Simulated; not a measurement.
Ti3Sn: single-point calculation

- system: Ti3Sn (P6₃/mmc, 8 atoms in the cell)
- method: DFT, PBE, plane waves, PAW, no spin polarisation

The structure derives from a Materials Project entry. The geometry comes from this level: r2SCAN. Figures and captions count atoms from 1; the log counts them from 0 in places.

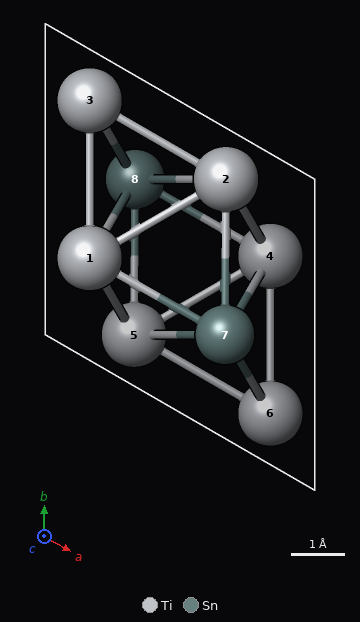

Fig. 1: The structure as given in the input (ball-and-stick view of the cell of the calculation, along the c axis; atoms are numbered from 1 in the order of the input).

Input
```yaml
crystal:
  lattice:
    - [5.8882000438, 0.0, 0.0]
    - [-2.9441000219, 5.0993308205, 0.0]
    - [0.0, 0.0, 4.7506203054]
  atoms:
    - { symbol: Ti, position: [0.1645457114, 0.3290914228, 0.75] }
    - { symbol: Ti, position: [0.6709085772, 0.8354542886, 0.75] }
    - { symbol: Ti, position: [0.1645457114, 0.8354542886, 0.75] }
    - { symbol: Ti, position: [0.8354542886, 0.6709085772, 0.25] }
    - { symbol: Ti, position: [0.3290914228, 0.1645457114, 0.25] }
    - { symbol: Ti, position: [0.8354542886, 0.1645457114, 0.25] }
    - { symbol: Sn, position: [0.6666666667, 0.3333333333, 0.75] }
    - { symbol: Sn, position: [0.3333333333, 0.6666666667, 0.25] }
kpoints:
  mp_grid: { grid: [6, 6, 6] }
  band_path:
    path:
      - [0.0, 0.0, 0.0]
      - [0.5, 0.0, 0.0]
      - [0.3333333333, 0.3333333333, 0.0]
      - [0.0, 0.0, 0.5]
      - [0.5, 0.0, 0.5]
      - [0.3333333333, 0.3333333333, 0.5]
      - [0.4666666667, 0.0666666667, 0.0]
      - [0.3333333333, 0.3333333333, 0.3333333333]
    npoints: 1
hamiltonian:
  xc: pbe
scf:
  occupations: { method: fermi_dirac, width: 0.02 }
  n_extra_bands: 6
output:
  forces: true
  stress: true
  eigenvalues: true
```

Command:
```bash
dft run input.yaml --threads 2 --pin off --max-ram 3686MiB --backend cpu --events-out ev --progress --plain --runs-dir out
```

Log
```
scf.n_extra_bands = 6 over 50 filled bands (N_el = 100.0): the run solves 56 bands
Engine: dft, x86_64-unknown-linux-gnu
Pseudopotentials: kind: paw
Pseudopotential: Ti, paw, valence charge 12, recommended cutoff 420 eV (normal), Ti.paw
Pseudopotential: Sn, paw, valence charge 14, recommended cutoff 420 eV (normal), Sn.paw
Functional definition: PBE
  parameter kappa = 0.804
  parameter beta = 0.06672455060314922
  exchange = pbe_x(kappa = kappa, mu = beta*pi^2/3)
  correlation = pbe_c(beta = beta)
Crystal: 8 atoms, lattice volume = 142.642 Å³
Basis set: ecut = 420 eV, 2799 PW (Γ), exchange–correlation on 80×80×64 points (8 copies of the dense FFT grid, shifted against one another)
Bands: 56, of which v1, the nominal top of the filled ones, is band 50 counted from 1 (49 counted from 0)
Symmetry: 24 space group operations
Space group: P63/mmc (ITA 194), of the structure as read, at distance tolerance 5.2e-5 Å
k-points: 28 of 216
Non-local potential: Ti, projectors of the file, l = 0: 3, l = 1: 2, l = 2: 3, l = 3: 1
Non-local potential: Sn, projectors of the file, l = 0: 2, l = 1: 2, l = 2: 2, l = 3: 2
PAW form: soft (Blöchl's): semilocal exchange-correlation on the pseudo side does not see the compensation charge
PAW one-centre angular grid: Ti, 590 points (default); XC on 64 Gauss nodes
PAW one-centre angular grid: Sn, 590 points (default); XC on 64 Gauss nodes
Initial density: superposition of atomic densities (neutral atoms: chi_scale 0, normalization atom), corrected by the library's trained network
Initial wavefunctions: pseudopotential atomic-orbital guess
Functional: x = pbe(κ = 0.804, μ = 0.2195149727645171), c = pbe(β = 0.06672455060314922)
SCF iter   1: F=—  HF=-27048.800303 eV  |F-HF|=—  |Δ(HF+E_count)|=         —  Δρ=4.19e-3  dr2=1.44e-2  ethr=1.77e-3  ⟨swp⟩=7.4  Hψ=6772  notcnv=0
preconditioner: auto → Kerker (q_TF=auto, 2.571 Å⁻¹)  [metal: Δε(μ)=0.011 eV  Ē_g=10.301 eV  σ=0.020 eV  W_gap=0.13  n_scr=44 (ndim 8)  ℏωp=22.4 eV  f_vac=0.000  D(μ)=10.90/eV (n_scr^D=136)]
SCF iter   2: F=—  HF=-27048.796362 eV  |F-HF|=—  |Δ(HF+E_count)|=   3.94e-3  Δρ=2.10e-3  dr2=4.13e-3  ethr=1.44e-5  ⟨swp⟩=2.7  Hψ=2458  notcnv=0
SCF iter   3: F=—  HF=-27048.796103 eV  |F-HF|=—  |Δ(HF+E_count)|=   2.59e-4  Δρ=4.44e-4  dr2=2.79e-4  ethr=4.13e-6  ⟨swp⟩=2.0  Hψ=2080  notcnv=0
SCF iter   4: F=—  HF=-27048.796098 eV  |F-HF|=—  |Δ(HF+E_count)|=   4.87e-6  Δρ=9.96e-5  dr2=2.10e-5  ethr=2.79e-7  ⟨swp⟩=2.0  Hψ=2021  notcnv=0
SCF iter   5: F=—  HF=-27048.796279 eV  |F-HF|=—  |Δ(HF+E_count)|=   1.80e-4  Δρ=3.42e-5  dr2=2.09e-6  ethr=2.10e-8  ⟨swp⟩=2.0  Hψ=2355  notcnv=0
SCF iter   6: F=—  HF=-27048.796278 eV  |F-HF|=—  |Δ(HF+E_count)|=   3.85e-7  Δρ=1.00e-5  dr2=1.51e-7  ethr=2.09e-9  ⟨swp⟩=3.0  Hψ=3126  notcnv=0
SCF iter   7: F=-27048.796278 eV  HF=-27048.796278 eV  |F-HF|=4.31e-9  |Δ(HF+E_count)|=   6.74e-9  Δρ=2.60e-6  dr2=9.21e-9  ethr=1.00e-10  ⟨swp⟩=6.5  Hψ=5595  notcnv=0
SCF 1 converged in 7 iterations: F = -27048.796278 eV  dr2 = 9.21e-9
  greatest PAW one-centre occupation: 0.999 electrons in one spin orbital (limit 2), on the Ti atom at site 5 (counted from 0), in its partial waves of l = 0
```

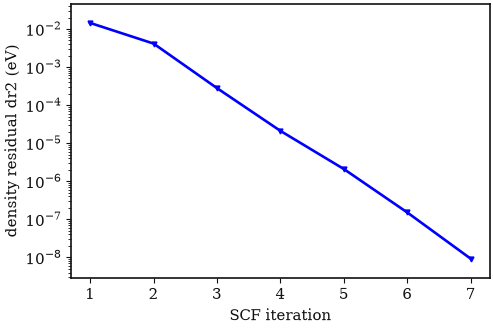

Fig. 2: Convergence of the self-consistent field: density residual dr2 against the SCF iteration. The residual falls at every step.

```
NSCF: frozen V_eff on 8 k-points
SCF converged after 7 iterations
Free energy (F): -27048.796278 eV
Harris-Foulkes:  -27048.796278 eV  (|F-HF|=4.31e-9)
Internal energy: -27048.782326 eV  (E = F + TS)
E sigma→0 (E₀):  -27048.789302 eV
Entropy (-TS):   -0.013952 eV (-1.744 meV/atom)
Fermi energy:    14.211712 eV
--- Per-component energies (eV) ---
  E_band       = -953.477206
  E_kinetic    = 2016.885190
  E_local      = -6040.940618  (includes V_loc(G=0)·N_el)
  E_nonlocal   = -11.305876
  E_hartree    = 2879.649991
  E_xc         = -1351.861933
  E_vxc        = -927.368451  (∫ρ·V_xc dr)
  E_paw        = -14567.195160  (= ΣΔE_a)
  E_vpaw       = -1750.045174  (= ΣTr[D̂ρ^β])
  E_aug_tail   = 0.000704  (compensation charges beyond the density's cutoff)
  E_ewald      = -9974.014625
  E_smearing   = -0.013952  (= −TS)
  E_closure    = 0.000000  (closes the sum)
  Σ components = -27048.796278   (vs F -27048.796278, Δ=0.00e0)
--- Forces (eV/Å), atoms counted from 1 ---
  atom   1  Ti     0.00000000    -0.05154613     0.00000000
  atom   2  Ti     0.04464025     0.02577306     0.00000000
  atom   3  Ti    -0.04464025     0.02577306     0.00000000
  atom   4  Ti     0.00000000     0.05154613     0.00000000
  atom   5  Ti    -0.04464025    -0.02577306     0.00000000
  atom   6  Ti     0.04464025    -0.02577306     0.00000000
  atom   7  Sn     0.00000000     0.00000000     0.00000000
  atom   8  Sn     0.00000000    -0.00000000     0.00000000
  max |Σ_I F_I| component: 1.33e-17 eV/Å
--- Stress (GPa, compression-positive) ---
        1.410901      -0.000000       0.000000
        0.000000       1.410901       0.000000
        0.000000       0.000000       1.291187
  P = ⅓ Tr σ = 1.3710 GPa (13.710 kbar)
--- Band table (eV; the first three rows and the last of 28) ---
  k-point 0: bands = ["-42.5982", "-42.5236", "-42.5236", "-42.5157", "-42.4836", "-42.4836", "-19.0867", "-19.0374", "-18.9797", "-18.9797", "-18.9273", "-18.9271", "-18.9271", "-18.9170", "-18.9170", "-18.8294", "-18.7018", "-18.7018", "-18.6783", "-18.6356", "-18.5797", "-18.5797", "-18.5688", "-18.5688", "-6.7968", "-6.7968", "-6.7892", "-6.7892", "-6.7839", "-6.7794", "-6.7794", "-6.7752", "-6.7566", "-6.7566", "4.6541", "6.7959", "11.0661", "11.0661", "11.1240", "11.5238", "11.5238", "11.7591", "12.2653", "12.8943", "12.8943", "12.9614", "13.2295", "13.2295", "13.2524", "13.6999", "14.6066", "14.6379", "14.6379", "14.6857", "14.6857", "15.9018"]
  k-point 1: bands = ["-42.5927", "-42.5212", "-42.5209", "-42.5209", "-42.4863", "-42.4863", "-19.0729", "-19.0353", "-19.0204", "-19.0204", "-18.9529", "-18.9529", "-18.9190", "-18.8575", "-18.8575", "-18.8194", "-18.6930", "-18.6930", "-18.6886", "-18.6614", "-18.5796", "-18.5796", "-18.5702", "-18.5702", "-6.7966", "-6.7966", "-6.7927", "-6.7927", "-6.7828", "-6.7756", "-6.7756", "-6.7751", "-6.7584", "-6.7584", "4.8224", "6.7107", "10.9848", "11.1531", "11.1531", "11.2647", "11.7217", "11.7217", "12.1090", "12.9841", "12.9841", "12.9968", "12.9968", "13.3648", "13.4620", "13.7815", "14.5308", "14.5308", "14.6600", "14.6600", "14.7508", "15.9083"]
  k-point 2: bands = ["-42.5777", "-42.5364", "-42.5136", "-42.5136", "-42.4936", "-42.4936", "-19.0499", "-19.0499", "-19.0460", "-19.0311", "-19.0035", "-19.0035", "-18.8852", "-18.7920", "-18.7767", "-18.7767", "-18.7297", "-18.7164", "-18.6888", "-18.6888", "-18.5795", "-18.5795", "-18.5738", "-18.5738", "-6.7966", "-6.7966", "-6.7963", "-6.7963", "-6.7801", "-6.7755", "-6.7705", "-6.7705", "-6.7623", "-6.7623", "5.2830", "6.4183", "10.4984", "10.6179", "11.4207", "11.4207", "12.2586", "12.2586", "12.4669", "12.4708", "12.4708", "13.1795", "13.1795", "13.5923", "13.6771", "13.8860", "14.2914", "14.2914", "14.3343", "14.3343", "15.1683", "15.6749"]
  k-point 27: bands = ["-42.5340", "-42.5340", "-42.5268", "-42.5268", "-42.5036", "-42.5036", "-19.0304", "-19.0304", "-18.9914", "-18.9914", "-18.9331", "-18.9331", "-18.8324", "-18.8324", "-18.7556", "-18.7556", "-18.7327", "-18.7327", "-18.7186", "-18.7186", "-18.6871", "-18.6871", "-18.6030", "-18.6030", "-6.7869", "-6.7869", "-6.7840", "-6.7840", "-6.7730", "-6.7730", "-6.7698", "-6.7698", "-6.7681", "-6.7681", "6.4236", "6.4236", "9.5564", "9.5564", "10.5739", "10.5739", "12.3086", "12.3086", "12.3096", "12.3096", "13.4663", "13.4663", "13.6281", "13.6281", "13.8830", "13.8830", "14.5343", "14.5343", "14.7396", "14.7396", "14.8866", "14.8866"]
```

Results in brief

- outcome: converged
- space group (tolerance 0.01 Å): P6₃/mmc (194)
- electrons treated: 100
- free energy: −27048.7963 eV
- Fermi energy: 14.212 eV
- band gap: none (metallic)
- pressure: 1.37 GPa
- largest force (length of the vector): 0.052 eV/Å
- hardware: 2 threads of Intel Xeon @ 2.50GHz (Skylake/Cascade Lake), 189 GiB of memory available, shared host
- wall time: 18 s (CPU time 35 s)
- peak memory: 0.55 GiB
